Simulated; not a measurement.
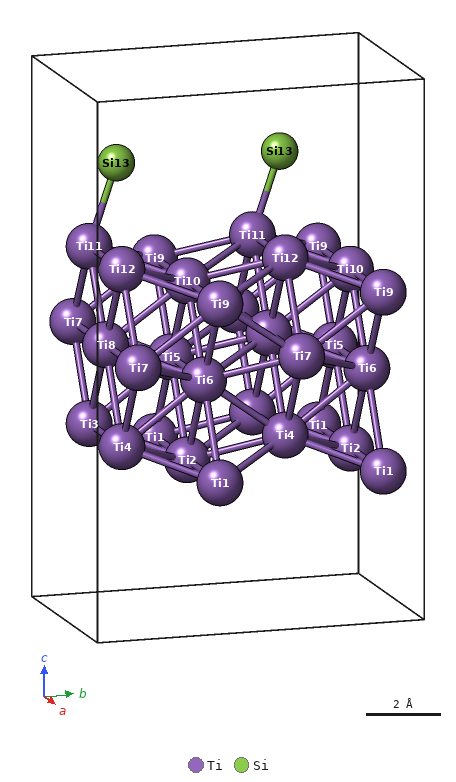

Figure 1. The starting structure (ball-and-stick view of the 1 × 2 repeat of the cell, with the vacuum cut short, seen slightly off an axis; atoms are numbered from 1 in the order of the input). An atom can appear more than once, as a periodic image.

**Run report: Ti12Si, geometry relaxation (part 1 of 2)**

Ti12Si (slab, 13 atoms in the cell), computed with DFT PBE, scalar-relativistic, plane waves, PAW, PAW set soft_1, no spin polarisation.

The structure derives from an entry of the Crystallography Open Database. The input holds or restrains some coordinates. Forces given for the steps count only the free coordinates. Figures and captions count atoms from 1; the log counts them from 0 in places.

## Input
```yaml
crystal:
  lattice:
    - [5.8763264169, 0.0, 0.0]
    - [0.0, 4.650465418, 0.0]
    - [0.0, 0.0, 21.2842241681]
  atoms:
    - { symbol: Ti, position: [0.0, 0.75, 0.1879326194] }
    - { symbol: Ti, position: [0.5, 0.75, 0.1879326194] }
    - { symbol: Ti, position: [0.25, 0.25, 0.2277825408] }
    - { symbol: Ti, position: [0.75, 0.25, 0.2277825408] }
    - { symbol: Ti, position: [0.25, 0.75, 0.3074823836] }
    - { symbol: Ti, position: [0.75, 0.75, 0.3074823836] }
    - { symbol: Ti, position: [0.0, 0.25, 0.3461292001] }
    - { symbol: Ti, position: [0.5, 0.25, 0.3461292001] }
    - { symbol: Ti, position: [0.0, 0.75, 0.4220680055] }
    - { symbol: Ti, position: [0.5, 0.75, 0.4220680055] }
    - { symbol: Ti, position: [0.25, 0.25, 0.4596937192] }
    - { symbol: Ti, position: [0.75, 0.25, 0.4596937192] }
    - { symbol: Si, position: [0.25, 0.4166666667, 0.5665494367] }
basis:
  ecutwfc: 420
kpoints:
  mp_grid: { grid: [5, 6, 1] }
hamiltonian:
  xc: pbe
  pseudopotentials: { kind: paw, paw: { folder: soft_1 } }
scf:
  occupations: { method: gaussian, width: 0.1 }
output:
  forces: true
  eigenvalues: true
relax:
  adjacent_minimum: "off"
  f_tol: 0.025
  max_steps: 16
  constraints:
    - { sites: [0, 1, 2, 3, 4, 5, 6, 7, 8, 9, 10, 11] }
    - { sites: [12], fix: xy }
efield:
  axis: 3
  dipole_correction: true
  ramp_width: 0.04
```

Run on 4 threads of Arm Neoverse V2, 24 GiB of memory available, shared host.

Launch command:
```bash
dft run input.yaml --threads 4 --pin off --max-ram 12288MiB --backend cpu --events-out ev --progress --plain --runs-dir out
```

## Output
```
Engine: dft, aarch64-unknown-linux-gnu
Pseudopotentials: kind: paw
Pseudopotential: Ti, paw, valence charge 12, recommended cutoff 420 eV (normal), [file]
Pseudopotential: Si, paw, valence charge 4, recommended cutoff 420 eV (normal), [file]
Functional definition: PBE
  parameter kappa = 0.804
  parameter beta = 0.06672455060314922
  exchange = pbe_x(kappa = kappa, mu = beta*pi^2/3)
  correlation = pbe_c(beta = beta)
Crystal: 13 atoms, lattice volume = 581.648 Å³
Basis set: ecut = 420 eV, 11395 PW (Γ), exchange–correlation on 80×64×288 points (8 copies of the dense FFT grid, shifted against one another)
Bands: 89, of which v1, the nominal top of the filled ones, is band 74 counted from 1 (73 counted from 0)
Symmetry: 2 space group operations
Space group: Pm (ITA 6), of the structure as read, at distance tolerance 8.3e-5 Å
k-points: 12 of 30 (time reversal used)
Non-local potential: Ti, projectors of the file, l = 0: 3, l = 1: 2, l = 2: 3, l = 3: 1
Non-local potential: Si, projectors of the file, l = 0: 2, l = 1: 2, l = 2: 1
PAW form: soft (Blöchl's): semilocal exchange-correlation on the pseudo side does not see the compensation charge
PAW one-centre angular grid: Ti, 590 points (default); XC on 64 Gauss nodes
PAW one-centre angular grid: Si, 110 points (default); XC on 64 Gauss nodes
Initial density: superposition of atomic densities (neutral atoms: chi_scale 0, normalization atom)
Initial wavefunctions: pseudopotential atomic-orbital guess
Functional: x = pbe(κ = 0.804, μ = 0.2195149727645171), c = pbe(β = 0.06672455060314922)
SCF iter   1: F=—  HF=-30635.796968 eV  |F-HF|=—  |Δ(HF+E_count)|=         —  Δρ=5.23e-2  dr2=2.01e2  ethr=3.10e-3  p=-0.000 e·Å  D=-2.08e-7 V/Å  ΔV_dip=0.00 eV  dr2_dipole=1.50e0  V_vac-E_F(+/−)=7.88/7.88 eV  ⟨swp⟩=10.1  Hψ=5174  notcnv=0
efield: sawtooth ramp at fractional position 0.8572 (placed from the atoms, in the widest stretch of the axis that holds none; the zero of the levels goes with the place), width 0.0400; the density the first Hamiltonian is built on has a dipole p = -0.000 e·Å; the dipole correction subtracts the counter field D = -2.08e-7 V/Å, which shifts the + side's vacuum level by +0.00 eV against the − side's; the planar-averaged density in the ramp window peaks in size at 4.8e-7 e/Å³
preconditioner: auto → LDOS  [metal: Δε(μ)=0.035 eV  Ē_g=2.619 eV  σ=0.100 eV  W_gap=0.19  n_scr=104 (ndim 8)  ℏωp=11.1 eV  f_vac=0.492  D(μ)=17.81/eV (n_scr^D=128)  β→1.0]
SCF iter   2: F=—  HF=-30641.593064 eV  |F-HF|=—  |Δ(HF+E_count)|=    5.80e0  Δρ=6.87e-2  dr2=4.08e2  ethr=3.10e-3  p=0.045 e·Å  D=1.39e-2 V/Å  ΔV_dip=-0.30 eV  dr2_dipole=9.51e-1  V_vac-E_F(+/−)=-0.14/0.16 eV  ⟨swp⟩=18.1  Hψ=9496  notcnv=0  defer=34
SCF iter   3: F=—  HF=-30626.018960 eV  |F-HF|=—  |Δ(HF+E_count)|=    1.56e1  Δρ=2.45e-2  dr2=3.73e1  ethr=3.10e-3  p=0.036 e·Å  D=1.12e-2 V/Å  ΔV_dip=-0.24 eV  dr2_dipole=4.28e0  V_vac-E_F(+/−)=2.94/3.20 eV  ⟨swp⟩=10.1  Hψ=3828  notcnv=0  defer=53
SCF iter   4: F=—  HF=-30623.852205 eV  |F-HF|=—  |Δ(HF+E_count)|=    2.17e0  Δρ=1.23e-2  dr2=7.14e0  ethr=3.10e-3  p=-0.068 e·Å  D=-2.13e-2 V/Å  ΔV_dip=0.45 eV  dr2_dipole=4.19e0  V_vac-E_F(+/−)=5.00/4.55 eV  ⟨swp⟩=6.5  Hψ=2542  notcnv=0  defer=44
SCF iter   5: F=—  HF=-30623.940808 eV  |F-HF|=—  |Δ(HF+E_count)|=   8.86e-2  Δρ=8.51e-3  dr2=3.46e0  ethr=3.10e-3  p=-0.325 e·Å  D=-1.01e-1 V/Å  ΔV_dip=2.15 eV  dr2_dipole=1.16e-1  V_vac-E_F(+/−)=7.60/5.47 eV  ⟨swp⟩=2.9  Hψ=1525  notcnv=0  defer=41
SCF iter   6: F=—  HF=-30623.785655 eV  |F-HF|=—  |Δ(HF+E_count)|=   1.55e-1  Δρ=4.12e-3  dr2=8.30e-1  ethr=2.34e-3  p=-0.310 e·Å  D=-9.64e-2 V/Å  ΔV_dip=2.05 eV  dr2_dipole=1.52e-1  V_vac-E_F(+/−)=7.06/5.03 eV  ⟨swp⟩=2.2  Hψ=1181  notcnv=0  defer=40
SCF iter   7: F=—  HF=-30623.731494 eV  |F-HF|=—  |Δ(HF+E_count)|=   5.42e-2  Δρ=2.78e-3  dr2=2.51e-1  ethr=5.61e-4  p=-0.297 e·Å  D=-9.25e-2 V/Å  ΔV_dip=1.97 eV  dr2_dipole=5.84e-2  V_vac-E_F(+/−)=6.54/4.58 eV  ⟨swp⟩=2.8  Hψ=1461  notcnv=0  defer=40
SCF iter   8: F=—  HF=-30623.696710 eV  |F-HF|=—  |Δ(HF+E_count)|=   3.48e-2  Δρ=1.48e-3  dr2=2.58e-2  ethr=1.70e-4  p=-0.146 e·Å  D=-4.54e-2 V/Å  ΔV_dip=0.97 eV  dr2_dipole=6.40e-4  V_vac-E_F(+/−)=4.54/3.57 eV  ⟨swp⟩=3.3  Hψ=1672  notcnv=0  defer=39
SCF iter   9: F=—  HF=-30623.694170 eV  |F-HF|=—  |Δ(HF+E_count)|=   2.54e-3  Δρ=7.11e-4  dr2=1.19e-2  ethr=1.75e-5  p=-0.160 e·Å  D=-4.99e-2 V/Å  ΔV_dip=1.06 eV  dr2_dipole=7.21e-4  V_vac-E_F(+/−)=4.69/3.62 eV  ⟨swp⟩=2.6  Hψ=1537  notcnv=0  defer=39
SCF iter  10: F=—  HF=-30623.695160 eV  |F-HF|=—  |Δ(HF+E_count)|=   9.90e-4  Δρ=3.52e-4  dr2=2.86e-3  ethr=8.04e-6  p=-0.192 e·Å  D=-5.99e-2 V/Å  ΔV_dip=1.27 eV  dr2_dipole=1.02e-3  V_vac-E_F(+/−)=5.08/3.81 eV  ⟨swp⟩=2.7  Hψ=1404  notcnv=0  defer=39
SCF iter  11: F=—  HF=-30623.695398 eV  |F-HF|=—  |Δ(HF+E_count)|=   2.37e-4  Δρ=1.23e-4  dr2=3.78e-4  ethr=1.93e-6  p=-0.188 e·Å  D=-5.86e-2 V/Å  ΔV_dip=1.25 eV  dr2_dipole=1.28e-4  V_vac-E_F(+/−)=5.01/3.76 eV  ⟨swp⟩=2.0  Hψ=1395  notcnv=0  defer=39
SCF iter  12: F=—  HF=-30623.695460 eV  |F-HF|=—  |Δ(HF+E_count)|=   6.23e-5  Δρ=5.59e-5  dr2=4.70e-5  ethr=2.55e-7  p=-0.188 e·Å  D=-5.86e-2 V/Å  ΔV_dip=1.25 eV  dr2_dipole=1.12e-5  V_vac-E_F(+/−)=4.99/3.75 eV  ⟨swp⟩=2.3  Hψ=1262  notcnv=0  defer=39
SCF iter  13: F=-30623.695472 eV  HF=-30623.695471 eV  |F-HF|=8.99e-7  |Δ(HF+E_count)|=   1.12e-5  Δρ=2.30e-5  dr2=4.45e-6  ethr=1.06e-8  p=-0.189 e·Å  D=-5.87e-2 V/Å  ΔV_dip=1.25 eV  dr2_dipole=3.55e-7  V_vac-E_F(+/−)=4.99/3.74 eV  ⟨swp⟩=23.6  Hψ=6601  notcnv=0
SCF 1 converged in 13 iterations: F = -30623.695472 eV  dr2 = 4.45e-6
  greatest PAW one-centre occupation: 0.999 electrons in one spin orbital (limit 2), on the Ti atom at site 5 (counted from 0), in its partial waves of l = 0
relax step   1: F+E_penalty+E_count = -30623.69547198 eV  Δ(F+E_penalty+E_count) = +0.000e0 eV  max|allowed force component| = 3.732e-1 eV/Å  Δτ_max = 0.0000 Å  (13 SCF iters, dr2 threshold 1.56e-5 eV, accepted)
Initial density: handed on by an earlier stage of this run
Initial wavefunctions: those handed on with the density
iter 1 solved again at ethr=9.82e-5 eV; its pass at ethr=3.10e-3 eV (dr2=1.45e-1 eV) is discarded
SCF iter   1: F=—  HF=-30623.708143 eV  |F-HF|=—  |Δ(HF+E_count)|=         —  Δρ=2.12e-3  dr2=1.53e-1  ethr=9.82e-5  p=-0.189 e·Å  D=-5.87e-2 V/Å  ΔV_dip=1.25 eV  dr2_dipole=5.87e-2  V_vac-E_F(+/−)=5.00/3.75 eV  ⟨swp⟩=1.0  Hψ=2580  notcnv=0  defer=13
efield: sawtooth ramp at fractional position 0.8572 (handed on by an earlier solve), width 0.0400; the density the first Hamiltonian is built on has a dipole p = -0.189 e·Å; the dipole correction subtracts the counter field D = -5.87e-2 V/Å, which shifts the + side's vacuum level by +1.25 eV against the − side's; the planar-averaged density in the ramp window peaks in size at 6.1e-6 e/Å³
preconditioner: auto → LDOS  [metal: Δε(μ)=0.012 eV  Ē_g=2.252 eV  σ=0.100 eV  W_gap=0.07  n_scr=104 (ndim 8)  ℏωp=11.1 eV  f_vac=0.508  D(μ)=20.84/eV (n_scr^D=150)  β→1.0]
SCF iter   2: F=—  HF=-30623.704179 eV  |F-HF|=—  |Δ(HF+E_count)|=   3.96e-3  Δρ=9.66e-4  dr2=1.28e-2  ethr=9.82e-5  p=-0.191 e·Å  D=-5.94e-2 V/Å  ΔV_dip=1.26 eV  dr2_dipole=1.56e-3  V_vac-E_F(+/−)=5.01/3.74 eV  ⟨swp⟩=2.0  Hψ=1105  notcnv=0  defer=13
SCF iter   3: F=—  HF=-30623.704367 eV  |F-HF|=—  |Δ(HF+E_count)|=   1.88e-4  Δρ=4.64e-4  dr2=3.01e-3  ethr=8.68e-6  p=-0.189 e·Å  D=-5.89e-2 V/Å  ΔV_dip=1.25 eV  dr2_dipole=1.64e-4  V_vac-E_F(+/−)=5.00/3.74 eV  ⟨swp⟩=2.7  Hψ=1377  notcnv=0  defer=13
SCF iter   4: F=—  HF=-30623.705210 eV  |F-HF|=—  |Δ(HF+E_count)|=   8.43e-4  Δρ=1.46e-4  dr2=2.72e-4  ethr=2.03e-6  p=-0.189 e·Å  D=-5.88e-2 V/Å  ΔV_dip=1.25 eV  dr2_dipole=6.72e-6  V_vac-E_F(+/−)=4.99/3.74 eV  ⟨swp⟩=2.1  Hψ=1205  notcnv=0  defer=13
SCF iter   5: F=—  HF=-30623.705224 eV  |F-HF|=—  |Δ(HF+E_count)|=   1.42e-5  Δρ=7.43e-5  dr2=6.70e-5  ethr=1.84e-7  p=-0.188 e·Å  D=-5.86e-2 V/Å  ΔV_dip=1.25 eV  dr2_dipole=2.43e-6  V_vac-E_F(+/−)=4.99/3.74 eV  ⟨swp⟩=2.4  Hψ=1399  notcnv=0  defer=13
SCF iter   6: F=-30623.705223 eV  HF=-30623.705227 eV  |F-HF|=3.30e-6  |Δ(HF+E_count)|=   3.03e-6  Δρ=1.79e-5  dr2=4.56e-6  ethr=5.88e-9  p=-0.188 e·Å  D=-5.84e-2 V/Å  ΔV_dip=1.24 eV  dr2_dipole=1.44e-6  V_vac-E_F(+/−)=4.99/3.74 eV  ⟨swp⟩=11.6  Hψ=4610  notcnv=0
SCF 2 converged in 6 iterations: F = -30623.705223 eV  dr2 = 4.56e-6
relax step   2: F+E_penalty+E_count = -30623.70522349 eV  Δ(F+E_penalty+E_count) = -9.752e-3 eV  max|allowed force component| = 5.094e-2 eV/Å  Δτ_max = 0.0452 Å  (6 SCF iters, dr2 threshold 8.70e-6 eV, accepted)
SCF iter   1: F=—  HF=-30623.704505 eV  |F-HF|=—  |Δ(HF+E_count)|=         —  Δρ=2.83e-4  dr2=2.57e-3  ethr=1.77e-5  p=-0.188 e·Å  D=-5.84e-2 V/Å  ΔV_dip=1.24 eV  dr2_dipole=9.19e-4  V_vac-E_F(+/−)=4.99/3.74 eV  ⟨swp⟩=1.0  Hψ=1332  notcnv=0
efield: sawtooth ramp at fractional position 0.8572 (handed on by an earlier solve), width 0.0400; the density the first Hamiltonian is built on has a dipole p = -0.188 e·Å; the dipole correction subtracts the counter field D = -5.84e-2 V/Å, which shifts the + side's vacuum level by +1.24 eV against the − side's; the planar-averaged density in the ramp window peaks in size at 5.8e-6 e/Å³
preconditioner: auto → LDOS  [metal: Δε(μ)=0.020 eV  Ē_g=2.250 eV  σ=0.100 eV  W_gap=0.11  n_scr=104 (ndim 8)  ℏωp=11.1 eV  f_vac=0.508  D(μ)=21.51/eV (n_scr^D=158)  β→1.0]
SCF iter   2: F=—  HF=-30623.704438 eV  |F-HF|=—  |Δ(HF+E_count)|=   6.71e-5  Δρ=1.13e-4  dr2=1.65e-4  ethr=1.74e-6  p=-0.188 e·Å  D=-5.85e-2 V/Å  ΔV_dip=1.24 eV  dr2_dipole=1.92e-5  V_vac-E_F(+/−)=4.99/3.74 eV  ⟨swp⟩=1.2  Hψ=1238  notcnv=0
SCF iter   3: F=—  HF=-30623.704459 eV  |F-HF|=—  |Δ(HF+E_count)|=   2.14e-5  Δρ=6.74e-5  dr2=6.12e-5  ethr=1.12e-7  p=-0.188 e·Å  D=-5.84e-2 V/Å  ΔV_dip=1.24 eV  dr2_dipole=8.95e-7  V_vac-E_F(+/−)=4.98/3.74 eV  ⟨swp⟩=2.2  Hψ=1725  notcnv=0
SCF iter   4: F=—  HF=-30623.705390 eV  |F-HF|=—  |Δ(HF+E_count)|=   9.31e-4  Δρ=2.62e-5  dr2=8.40e-6  ethr=4.13e-8  p=-0.188 e·Å  D=-5.84e-2 V/Å  ΔV_dip=1.24 eV  dr2_dipole=5.25e-8  V_vac-E_F(+/−)=4.98/3.74 eV  ⟨swp⟩=2.0  Hψ=1217  notcnv=0
SCF iter   5: F=—  HF=-30623.705392 eV  |F-HF|=—  |Δ(HF+E_count)|=   1.51e-6  Δρ=1.38e-5  dr2=2.22e-6  ethr=5.68e-9  p=-0.187 e·Å  D=-5.83e-2 V/Å  ΔV_dip=1.24 eV  dr2_dipole=8.72e-8  V_vac-E_F(+/−)=4.98/3.74 eV  ⟨swp⟩=2.8  Hψ=1381  notcnv=0
SCF iter   6: F=—  HF=-30623.705392 eV  |F-HF|=—  |Δ(HF+E_count)|=   2.45e-7  Δρ=2.89e-6  dr2=1.14e-7  ethr=1.50e-9  p=-0.187 e·Å  D=-5.83e-2 V/Å  ΔV_dip=1.24 eV  dr2_dipole=3.93e-8  V_vac-E_F(+/−)=4.98/3.74 eV  ⟨swp⟩=2.0  Hψ=1221  notcnv=0
SCF iter   7: F=-30623.705392 eV  HF=-30623.705392 eV  |F-HF|=3.00e-8  |Δ(HF+E_count)|=   4.18e-8  Δρ=1.19e-6  dr2=2.83e-8  ethr=6.76e-11  p=-0.187 e·Å  D=-5.83e-2 V/Å  ΔV_dip=1.24 eV  dr2_dipole=9.14e-9  V_vac-E_F(+/−)=4.98/3.74 eV  ⟨swp⟩=9.4  Hψ=3992  notcnv=0
SCF 3 converged in 7 iterations: F = -30623.705392 eV  dr2 = 2.83e-8
relax step   3: F+E_penalty+E_count = -30623.70539211 eV  Δ(F+E_penalty+E_count) = -1.686e-4 eV  max|allowed force component| = 4.850e-3 eV/Å  Δτ_max = 0.0059 Å  (7 SCF iters, accepted)
```

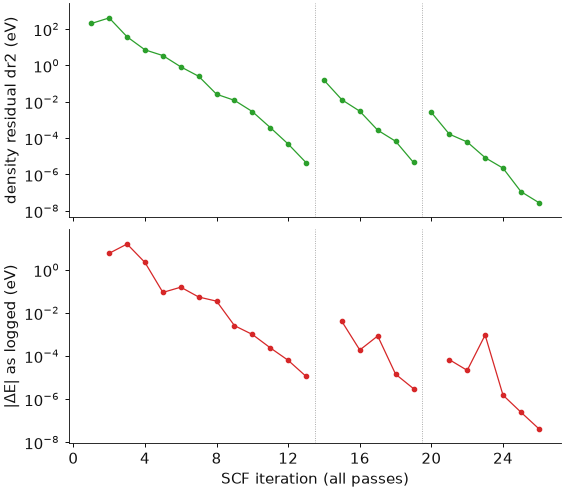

Figure 2. Convergence of the self-consistent field: density residual dr2 and size of the energy change against the SCF iteration. The dotted lines part the SCF passes of the relaxation: geometry steps, rejected trials and re-solves on a re-selected basis. The passes take 13, 6 and 7 iterations.

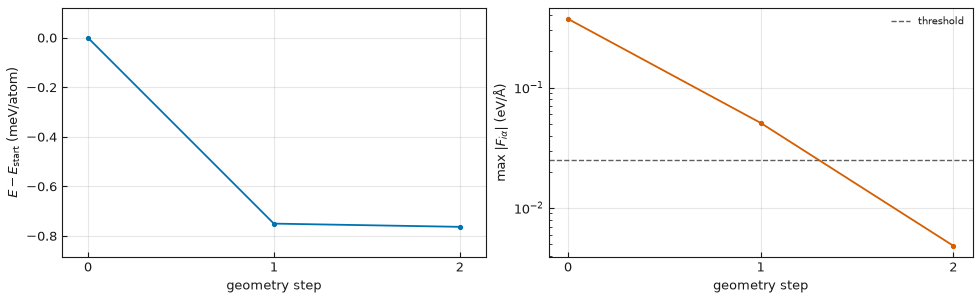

Figure 3. Progress of the restrained relaxation, step by step (the first geometry is step 0 here and step 1 in the log).

Cost: the PBE relaxation behind this (13 atoms in its input) took 58 s of wall time on 4 threads of Arm Neoverse V2. The machine was shared, so the time is rough. The program was a development build.
